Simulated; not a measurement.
```
CELL_PARAMETERS angstrom
4.77806 0.00000 0.00000
0.00000 4.77806 0.00000
0.00000 0.00000 4.77806
ATOMIC_POSITIONS crystal
Pr 0.00000 0.00000 0.00000
Sn 0.50000 0.50000 0.00000
Sn 0.50000 0.00000 0.50000
Sn 0.00000 0.50000 0.50000
```

Space group Pm-3m; the SCF solution may not be the lowest one; no Hubbard U on the f states and no spin–orbit coupling; the program warned that a lower state may break the symmetry and an open shell was started evenly filled; spin-polarised.

Theory: Kohn-Sham DFT of a periodic cell, PBE, built-in PAW.

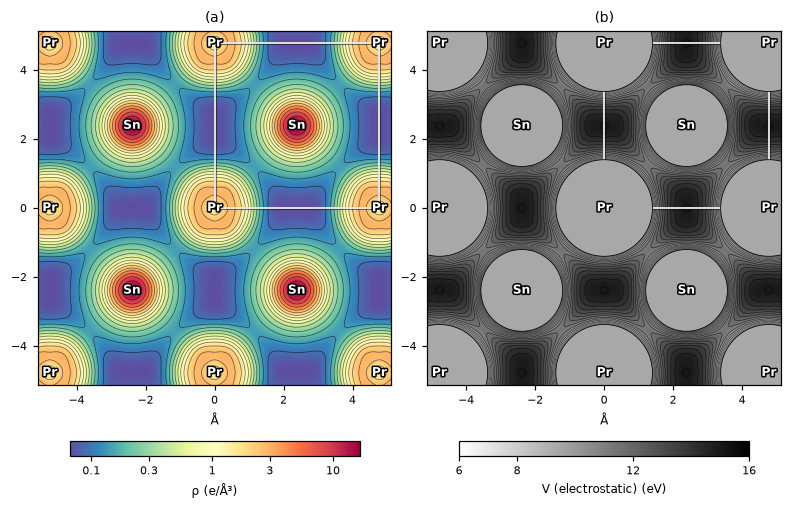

PrSn3. (a) valence electron density; (b) electrostatic potential (local pseudopotential plus Hartree) felt by an electron on the (100) plane of the conventional cell. Grey discs cover the atomic cores in the potential map.

Core electrons are frozen (PAW), and the valence fields are smoothed inside the atomic spheres.

Interpret the plot.

Answer. The plane passes through Pr and Sn nuclei.
Pr–Sn (3.38 Å): the density is about 0.14 e/Å³ at the midpoint.
Between the atoms the lowest density in this plane is 0.07 e/Å³.
Outside the cores the potential energy rises away from the atoms and is highest about 2.4 Å from the nearest atoms; its zero is arbitrary.

Cost: a run of the PBE single point behind this (4 atoms in its input) needed 45 s on one thread of Intel Xeon at 2.3 GHz, with a peak memory of 0.47 GiB. The command was `dft run input.yaml --threads 1 --pin off --max-ram 3584MiB --backend cpu --events-out ev --progress --plain --runs-dir out`. The host was shared, and the program was a development build.
